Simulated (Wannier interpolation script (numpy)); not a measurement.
# Spin Hall conductivity of Sc

Sc (space group P6₃/mmc, No. 194), a = 3.309 Å and c = 5.273 Å. Bands with spin–orbit coupling from PBE in Quantum ESPRESSO were turned into Wannier functions on 5 × 5 × 3 k-points and interpolated to 105 × 105 × 63 for the sum, with Fermi occupations at 300 K. σ^z_xy is the flow along x of spin along z, driven by a field along y. Values are in (ħ/e) S/cm and double in the other common unit, ħ/2e. Here x lies along a and z along c.

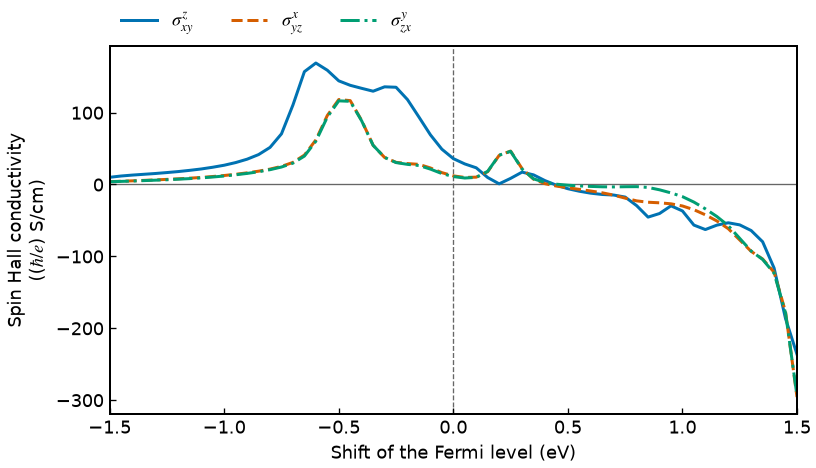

The component σ^z_xy of the neutral crystal, at zero shift, is 36 (ħ/e) S/cm. It is sensitive to the filling: within 0.1 eV to either side it ranges from 23 to 69 (ħ/e) S/cm. σ^z_xy changes sign at about +0.45 eV. σ^z_xy lies farthest from zero at +1.50 eV, the edge of the range, with −236 (ħ/e) S/cm. Other potentials or Wannier functions can move such values by a tenth or more. Small kinks in the curve can come from the finite mesh. The other components shown are σ^x_yz = 12 and σ^y_zx = 11 (ħ/e) S/cm at the Fermi level, so the response depends on how spin and current lie to the crystal axes. The shift moves the filling alone; the bands stay those of the pure crystal. This is the intrinsic part alone; skew scattering and side jump are left out.

Unless a measurement is named, the values are calculated.

Wall times in the study that this comes from, which may hold more runs than are used here (PBE, spin-orbit, Sc, 2 atoms, cutoff 898 eV), on shared hosts:

| program | run | k-mesh | hardware | wall time |
| --- | --- | --- | --- | --- |
| Quantum ESPRESSO's pw.x | SCF | 7×7×4 | 4 MPI ranks of Intel Xeon Platinum 8375C at 2.90GHz (Ice Lake) | 25 s |
| Quantum ESPRESSO's pw.x | states at fixed density | 5×5×3 | 4 MPI ranks of Intel Xeon Platinum 8375C at 2.90GHz (Ice Lake) | 1.7 min |
| Wannier interpolation script | sums over meshes up to 105×105×63 | 5×5×3 | 4 threads of Intel Xeon Platinum 8375C at 2.90GHz (Ice Lake) | 94 s |

Each time is that of one step. Some steps read the files of earlier runs, which need not all be listed here.
